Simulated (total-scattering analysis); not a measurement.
# Liquid Mg: g(r) and the number of neighbours

The sample is liquid Mg at 1240 K, 448 atoms in a periodic box. The method: classical molecular dynamics, MEAM Al-Si-Mg-Cu-Fe potential (Jelinek et al., Phys. Rev. B 85, 245102 (2012)). The density is 1.39 g/cm³. All curves are averages over 5.2 ps.

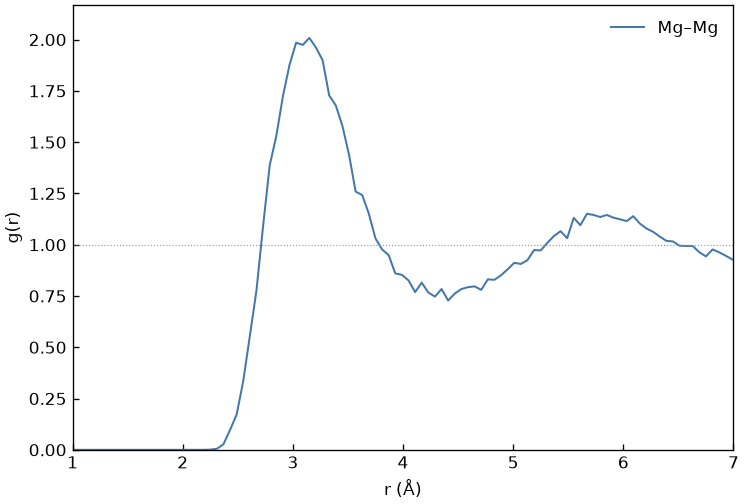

The Mg–Mg curve has its first peak at 3.13 Å and its first minimum at 4.38 Å. Counting up to there gives 11.65 Mg atoms around each Mg. g(r) doesn't fall to zero there (it stays at 0.76), so the count depends somewhat on where the shell is taken to end. At larger r the curves settle towards 1, since the order is only local.

Values given without a source come from calculations.

The run (LAMMPS, dynamics of 58010 steps in all, Mg, 448 atoms) took 3.3 min on 1 thread of Arm Neoverse V2, shared host.
